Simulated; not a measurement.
# Reflectivity of Nb₃Sn

Nb₃Sn, cubic, space group Pm3̄n (No. 223); a = 5.282 Å. The program computed the response with r²SCAN, for independent particles, on a mesh of 4 × 4 × 4 k-points. The carriers enter as a Drude term with a damping of 0.05 eV, which is set by hand.

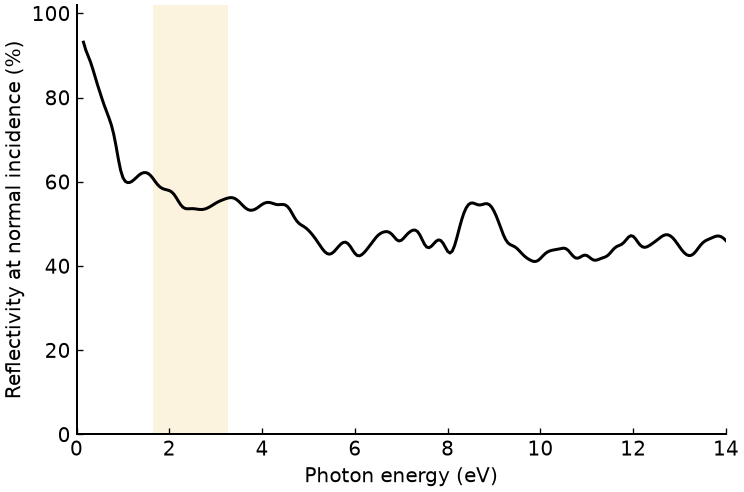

At 0.5 eV the metal reflects 81 % of the light. Within the visible range (shaded) the value runs between 53 and 61 %. Reflectivity falls under one half at 4.8 eV. The carriers alone would have a plasma energy of 3.7 eV; transitions between bands shape the curve as well.

The mesh is coarse for a metal, so the part at low energy may not be settled. Local fields are left out. Spin–orbit coupling, sizeable for Sn, isn't included.

Cost of the run (SCF and optical response, r2SCAN, Nb3Sn, 8 atoms, k-mesh 4×4×4, cutoff 500 eV, dense mesh 4×4×4): 55 s of wall time on 4 threads of AMD EPYC 9R14 (Zen 4), shared host.
